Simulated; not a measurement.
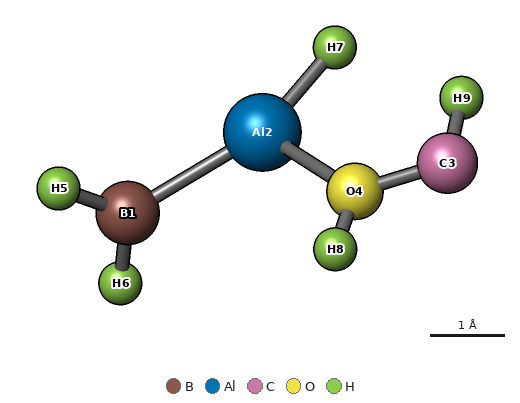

*The input geometry (ball-and-stick view, seen at a tilt; atoms are numbered from 1 in the order of the input). Sticks mark near contacts.*

Bond lengths as drawn: Al–B 2.13 Å, Al–H 1.58 Å, Al–O 2.07 Å, B–H 1.21 Å, C–H 1.13 Å, C–O 1.37 Å and H–O 0.99 Å.

**Geometry relaxation of CH5AlBO (charge +1)**

The run: geometry relaxation of CH5AlBO, charge +1. Method and program: RKS PBE0-D4/def2-TZVP.

Figures and captions count atoms from 1; the log counts them from 0 in places.

## Log
```
Functional definition: PBE0
  name "PBE0"
  cite "Adamo & Barone, J. Chem. Phys. 110, 6158 (1999) doi:10.1063/1.478522"
  cite "Perdew, Burke & Ernzerhof, Phys. Rev. Lett. 77, 3865 (1996) doi:10.1103/PhysRevLett.77.3865"
  parent pbe
  parameter a = 0.25
  parameter kappa = 0.804
  parameter beta = 0.06672455060314922
  exchange = (1 - a)*pbe_x(kappa = kappa, mu = beta*pi^2/3) + a*exact_x
  correlation = pbe_c(beta = beta)
999 factors; their error is unknown
mean field evaluation 1: about -10412.5912 eV, gradient 6.7e1 eV
mean field evaluation 2: about -10401.3034 eV, gradient 1.0e2 eV
mean field evaluation 4: about -10420.5995 eV, gradient 4.2e0 eV
mean field evaluation 8: about -10420.6472 eV, gradient 4.0e-2 eV
mean field evaluation 16: about -10420.6516 eV, gradient 1.3e-5 eV
mean field -10420.65156263 eV, -382.9518815555 hartree, gradient 1.3e-5 eV, S^2 0.000000; 0 other end points of the search recorded, 0 dependent functions left out
the calculation of the forces begins
reference -10420.65160019 eV, -382.9518829358 hartree; 18, 18 occupied and 142, 142 virtual orbitals, 999 factors
relax step   1: F+E_penalty+E_count = -10420.74879194 eV  Δ(F+E_penalty+E_count) = +0.000e0 eV  max|allowed force component| = 7.396e-1 eV/Å  Δτ_max = 0.0000 Å  (27 SCF iters, accepted)
these checks for a lower state are left out or cut short: starts, cluster_reference, orbital_swaps, neighbouring_geometries, increment
999 factors; their error is unknown
mean field -10420.68568825 eV, -382.9531356487 hartree, gradient 2.4e-5 eV, S^2 0.000000; 0 other end points of the search recorded, 0 dependent functions left out
the calculation of the forces begins
reference -10420.68572569 eV, -382.9531370245 hartree; 18, 18 occupied and 142, 142 virtual orbitals, 999 factors
relax step   2: F+E_penalty+E_count = -10420.78339962 eV  Δ(F+E_penalty+E_count) = -3.461e-2 eV  max|allowed force component| = 2.421e-1 eV/Å  Δτ_max = 0.0295 Å  (31 SCF iters, accepted)
these checks for a lower state are left out or cut short: starts, cluster_reference, orbital_swaps, neighbouring_geometries, increment
999 factors; their error is unknown
mean field -10420.69340710 eV, -382.9534193113 hartree, gradient 2.5e-5 eV, S^2 0.000000; 0 other end points of the search recorded, 0 dependent functions left out
the calculation of the forces begins
reference -10420.69344442 eV, -382.9534206826 hartree; 18, 18 occupied and 142, 142 virtual orbitals, 999 factors
relax step   3: F+E_penalty+E_count = -10420.79152067 eV  Δ(F+E_penalty+E_count) = -8.121e-3 eV  max|allowed force component| = 8.456e-2 eV/Å  Δτ_max = 0.0255 Å  (30 SCF iters, accepted)
these checks for a lower state are left out or cut short: starts, cluster_reference, orbital_swaps, neighbouring_geometries, increment
999 factors; their error is unknown
mean field evaluation 32: about -10420.6868 eV, gradient 8.7e-1 eV
mean field -10420.69391013 eV, -382.9534377971 hartree, gradient 2.3e-5 eV, S^2 0.000000; 0 other end points of the search recorded, 0 dependent functions left out
the calculation of the forces begins
reference -10420.69394742 eV, -382.9534391677 hartree; 18, 18 occupied and 142, 142 virtual orbitals, 999 factors
relax step   4: F+E_penalty+E_count = -10420.79216244 eV  Δ(F+E_penalty+E_count) = -6.418e-4 eV  max|allowed force component| = 7.276e-2 eV/Å  Δτ_max = 0.0216 Å  (30 SCF iters, accepted)
these checks for a lower state are left out or cut short: starts, cluster_reference, orbital_swaps, neighbouring_geometries, increment
999 factors; their error is unknown
mean field -10420.69463233 eV, -382.9534643376 hartree, gradient 2.4e-5 eV, S^2 0.000000; 0 other end points of the search recorded, 0 dependent functions left out
the calculation of the forces begins
reference -10420.69466965 eV, -382.9534657091 hartree; 18, 18 occupied and 142, 142 virtual orbitals, 999 factors
relax step   5: F+E_penalty+E_count = -10420.79277925 eV  Δ(F+E_penalty+E_count) = -6.168e-4 eV  max|allowed force component| = 3.087e-2 eV/Å  Δτ_max = 0.0087 Å  (31 SCF iters, accepted)
these checks for a lower state are left out or cut short: starts, cluster_reference, orbital_swaps, neighbouring_geometries, increment
999 factors; their error is unknown
mean field -10420.69469902 eV, -382.9534667884 hartree, gradient 2.4e-5 eV, S^2 0.000000; 0 other end points of the search recorded, 0 dependent functions left out
the calculation of the forces begins
reference -10420.69473635 eV, -382.9534681603 hartree; 18, 18 occupied and 142, 142 virtual orbitals, 999 factors
relax step   6: F+E_penalty+E_count = -10420.79282491 eV  Δ(F+E_penalty+E_count) = -4.567e-5 eV  max|allowed force component| = 1.058e-2 eV/Å  Δτ_max = 0.0024 Å  (32 SCF iters, accepted)
these checks for a lower state are left out or cut short: starts, cluster_reference, orbital_swaps, neighbouring_geometries, increment
999 factors; their error is unknown
mean field -10420.69473578 eV, -382.9534681395 hartree, gradient 2.4e-5 eV, S^2 0.000000; 0 other end points of the search recorded, 0 dependent functions left out
the calculation of the forces begins
reference -10420.69477313 eV, -382.9534695118 hartree; 18, 18 occupied and 142, 142 virtual orbitals, 999 factors
relax step   7: F+E_penalty+E_count = -10420.79283349 eV  Δ(F+E_penalty+E_count) = -8.583e-6 eV  max|allowed force component| = 1.251e-2 eV/Å  Δτ_max = 0.0035 Å  (32 SCF iters, accepted)
these checks for a lower state are left out or cut short: starts, cluster_reference, orbital_swaps, neighbouring_geometries, increment
999 factors; their error is unknown
mean field evaluation 64: about -10420.6948 eV, gradient 5.1e-3 eV
mean field -10420.69476451 eV, -382.9534691953 hartree, gradient 2.4e-5 eV, S^2 0.000000; 0 other end points of the search recorded, 0 dependent functions left out
the calculation of the forces begins
reference -10420.69480186 eV, -382.9534705679 hartree; 18, 18 occupied and 142, 142 virtual orbitals, 999 factors
relax step   8: F+E_penalty+E_count = -10420.79285253 eV  Δ(F+E_penalty+E_count) = -1.904e-5 eV  max|allowed force component| = 2.362e-3 eV/Å  Δτ_max = 0.0025 Å  (32 SCF iters, accepted)
```

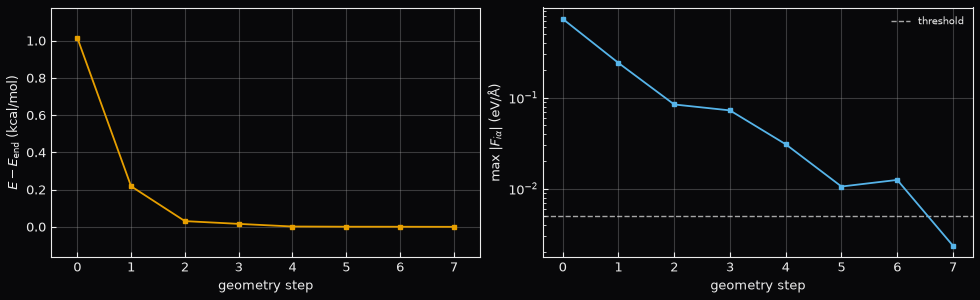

*Progress of the relaxation, step by step (the first geometry is step 0 here and step 1 in the log).*

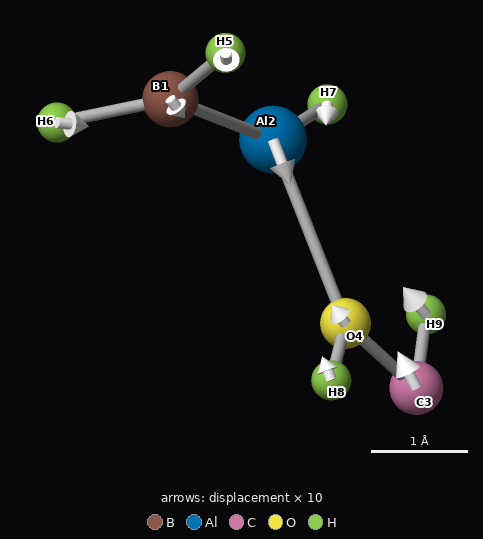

*The starting structure with the displacements as white arrows, magnified 10 times (ball-and-stick view, seen at a tilt). The two geometries are laid on each other by the best rigid fit.*

The largest move after the best rigid fit is that of Al2, 0.052 Å. By element the largest moves are Al 0.052 Å, H 0.046 Å, C 0.044 Å, B 0.028 Å, O 0.028 Å. Distances before and after: Al2–O4 2.068 → 1.993 Å, B1–H5 1.212 → 1.191 Å, C3–H9 1.130 → 1.110 Å, Al2–H7 1.581 → 1.564 Å. Among the angles that change: B1–Al2–H7 153.5° → 151.5°. Over 7 geometry steps the energy falls by 1.02 kcal/mol. Largest force component: 0.74 eV/Å at the start, 0.0024 eV/Å at the end. (Atoms are counted from 1 in the order of the input.)

```
999 factors; their error is unknown
mean field -10420.69476451 eV, -382.9534691953 hartree, gradient 2.4e-5 eV, S^2 0.000000; 1 other end points of the search recorded, 0 dependent functions left out
the calculation of the forces begins
reference -10420.69480186 eV, -382.9534705679 hartree; 18, 18 occupied and 142, 142 virtual orbitals, 999 factors
Total energy: -10420.79288988 eV, -382.9570752360 hartree
Atom 0 at    -0.315534     2.121293     0.479182 Å, force    -0.000080    -0.000127    -0.000280 eV/Å
Atom 1 at    -0.099477     0.391910    -0.739569 Å, force     0.000155    -0.000260     0.000236 eV/Å
Atom 2 at     0.401350    -2.515699    -0.023843 Å, force     0.000144     0.000137     0.001112 eV/Å
Atom 3 at     0.215437    -1.231104     0.374027 Å, force     0.000098    -0.000724    -0.002362 eV/Å
Atom 4 at     0.640831     2.771405     0.763559 Å, force    -0.000360     0.000137     0.000129 eV/Å
Atom 5 at    -1.393266     2.440600     0.872510 Å, force     0.000295     0.000404     0.000077 eV/Å
Atom 6 at    -0.057332    -0.306690    -2.138213 Å, force    -0.000029    -0.000164    -0.000086 eV/Å
Atom 7 at     0.257214    -1.192420     1.346875 Å, force     0.000026    -0.000193     0.001767 eV/Å
Atom 8 at     0.333810    -2.434220    -1.129279 Å, force    -0.000249     0.000790    -0.000592 eV/Å
Dipole moment:    -0.048833     0.318707     0.043224 e Å
```

## Trajectory as extended XYZ (Å, eV, eV/Å), 8 frames, from step=1 to step=8
```
9
Properties=species:S:1:pos:R:3:forces:R:3 step=1 energy=-10420.74879
B    -0.3202    2.1493    0.4790   -0.0436   0.3618   0.2803
Al   -0.1074    0.4337   -0.7687    0.0695  -0.4332   0.0053
C     0.4082   -2.5565   -0.0087   -0.1066   0.5287  -0.4513
O     0.2200   -1.2586    0.3747    0.0364  -0.0810   0.4771
H     0.6553    2.8045    0.7777   -0.4029  -0.2751  -0.1309
H    -1.4160    2.4669    0.8894    0.4531  -0.1357  -0.1773
H    -0.0590   -0.3015   -2.1671   -0.0100   0.1235   0.1987
H     0.2617   -1.2135    1.3630   -0.0295  -0.0447  -0.7396
H     0.3402   -2.4792   -1.1341    0.0336  -0.0442   0.5378
9
Properties=species:S:1:pos:R:3:forces:R:3 step=2 energy=-10420.78340
B    -0.3170    2.1307    0.4805   -0.0175   0.1238   0.0446
Al   -0.1049    0.4189   -0.7649    0.0456  -0.2421   0.1359
C     0.4042   -2.5318   -0.0133   -0.0444   0.2258  -0.1656
O     0.2177   -1.2433    0.3785   -0.0013   0.0193   0.0414
H     0.6455    2.7798    0.7699   -0.1106  -0.0800  -0.0240
H    -1.3997    2.4465    0.8800    0.1270  -0.0412  -0.0368
H    -0.0586   -0.3009   -2.1553   -0.0019   0.0199   0.0291
H     0.2596   -1.2036    1.3554   -0.0112   0.0054  -0.2116
H     0.3363   -2.4512   -1.1255    0.0144  -0.0310   0.1871
9
Properties=species:S:1:pos:R:3:forces:R:3 step=3 energy=-10420.79152
B    -0.3171    2.1275    0.4701    0.0173  -0.0840   0.0665
Al   -0.1010    0.3988   -0.7497    0.0037  -0.0232   0.0034
C     0.4003   -2.5102   -0.0215    0.0124  -0.0701   0.0098
O     0.2148   -1.2273    0.3727   -0.0152   0.0846  -0.0495
H     0.6421    2.7632    0.7723    0.0150   0.0394  -0.0237
H    -1.3910    2.4321    0.8816   -0.0292   0.0324  -0.0214
H    -0.0554   -0.3175   -2.1381   -0.0016   0.0035  -0.0195
H     0.2564   -1.1874    1.3442    0.0010   0.0087   0.0641
H     0.3338   -2.4341   -1.1263   -0.0035   0.0088  -0.0298
9
Properties=species:S:1:pos:R:3:forces:R:3 step=4 energy=-10420.79216
B    -0.3139    2.1131    0.4859   -0.0105   0.0406  -0.0728
Al   -0.0999    0.3933   -0.7474    0.0018  -0.0013   0.0311
C     0.4003   -2.5079   -0.0221    0.0110  -0.0722   0.0115
O     0.2144   -1.2243    0.3721   -0.0062   0.0257  -0.0135
H     0.6415    2.7666    0.7653    0.0063  -0.0115   0.0219
H    -1.3922    2.4354    0.8746    0.0000  -0.0125   0.0222
H    -0.0557   -0.3160   -2.1404   -0.0027   0.0144  -0.0074
H     0.2555   -1.1835    1.3444    0.0015   0.0073   0.0274
H     0.3330   -2.4315   -1.1272   -0.0013   0.0094  -0.0203
9
Properties=species:S:1:pos:R:3:forces:R:3 step=5 energy=-10420.79278
B    -0.3151    2.1185    0.4793   -0.0004   0.0006  -0.0053
Al   -0.1000    0.3936   -0.7462    0.0012  -0.0027   0.0142
C     0.4006   -2.5122   -0.0206    0.0057  -0.0309  -0.0039
O     0.2148   -1.2276    0.3734   -0.0028   0.0236  -0.0046
H     0.6418    2.7666    0.7666   -0.0012   0.0004  -0.0002
H    -1.3924    2.4354    0.8759    0.0009   0.0009  -0.0003
H    -0.0572   -0.3082   -2.1432   -0.0001   0.0007   0.0010
H     0.2564   -1.1865    1.3462   -0.0018   0.0045   0.0030
H     0.3341   -2.4347   -1.1262   -0.0017   0.0028  -0.0038
9
Properties=species:S:1:pos:R:3:forces:R:3 step=6 energy=-10420.79283
B    -0.3153    2.1197    0.4789    0.0003  -0.0014   0.0013
Al   -0.0997    0.3931   -0.7439    0.0005  -0.0027   0.0055
C     0.4015   -2.5136   -0.0216   -0.0006  -0.0106  -0.0014
O     0.2153   -1.2285    0.3732   -0.0040   0.0075   0.0001
H     0.6414    2.7681    0.7659   -0.0005   0.0014  -0.0016
H    -1.3926    2.4370    0.8752   -0.0001   0.0015  -0.0017
H    -0.0571   -0.3078   -2.1413   -0.0001   0.0008  -0.0003
H     0.2561   -1.1878    1.3461    0.0025   0.0009  -0.0014
H     0.3335   -2.4352   -1.1272    0.0020   0.0026  -0.0006
9
Properties=species:S:1:pos:R:3:forces:R:3 step=7 energy=-10420.79283
B    -0.3154    2.1208    0.4790    0.0005  -0.0004   0.0037
Al   -0.0996    0.3921   -0.7405   -0.0004  -0.0011  -0.0028
C     0.4005   -2.5158   -0.0230    0.0029   0.0125   0.0003
O     0.2144   -1.2303    0.3733    0.0090  -0.0075   0.0032
H     0.6409    2.7705    0.7644    0.0004   0.0008  -0.0014
H    -1.3929    2.4395    0.8736   -0.0009   0.0008  -0.0014
H    -0.0574   -0.3068   -2.1390    0.0000   0.0004  -0.0008
H     0.2576   -1.1900    1.3461   -0.0062  -0.0042  -0.0027
H     0.3349   -2.4349   -1.1287   -0.0053  -0.0011   0.0019
9
Properties=species:S:1:pos:R:3:forces:R:3 step=8 energy=-10420.79285
B    -0.3155    2.1213    0.4792   -0.0001  -0.0001  -0.0003
Al   -0.0995    0.3919   -0.7396    0.0002  -0.0003   0.0002
C     0.4013   -2.5157   -0.0238    0.0001   0.0001   0.0011
O     0.2154   -1.2311    0.3740    0.0001  -0.0007  -0.0024
H     0.6408    2.7714    0.7636   -0.0004   0.0001   0.0001
H    -1.3933    2.4406    0.8725    0.0003   0.0004   0.0001
H    -0.0573   -0.3067   -2.1382    0.0000  -0.0002  -0.0001
H     0.2572   -1.1924    1.3469    0.0000  -0.0002   0.0018
H     0.3338   -2.4342   -1.1293   -0.0002   0.0008  -0.0006
```

The run was set up as follows.

## Input
```yaml
crystal:
  periodic: [false, false, false]
  atoms:
    - {symbol: B, position_ang: [-0.320157, 2.149260, 0.478975]}
    - {symbol: Al, position_ang: [-0.107372, 0.433732, -0.768690]}
    - {symbol: C, position_ang: [0.408237, -2.556474, -0.008660]}
    - {symbol: O, position_ang: [0.220017, -1.258574, 0.374723]}
    - {symbol: H, position_ang: [0.655335, 2.804465, 0.777717]}
    - {symbol: H, position_ang: [-1.415970, 2.466913, 0.889369]}
    - {symbol: H, position_ang: [-0.058975, -0.301508, -2.167074]}
    - {symbol: H, position_ang: [0.261677, -1.213537, 1.362952]}
    - {symbol: H, position_ang: [0.340240, -2.479202, -1.134062]}
basis:
  gaussian: {orbitals: def2-TZVP}
total_charge: 1
hamiltonian: {xc: pbe0, dispersion: d4}
relax: {f_tol: 0.005, max_steps: 200}
```

Run as:
```bash
dft run in.yaml --threads 2 --pin off --events-out ev --progress --plain --max-ram 4352MiB
```

## Results in brief

- outcome: converged
- total energy: −10420.7929 eV
- mean-field energy: −10420.6948 eV
- dispersion energy: −0.0981 eV
- SCF solution under orbital rotations: stable
- largest force (length of the vector) at the end: 0.002 eV/Å
- hardware: 2 threads of Intel Xeon @ 2.50GHz, 11 GiB of memory available, shared host
- wall time: 48 s (CPU time 91 s)
- peak memory: 0.33 GiB
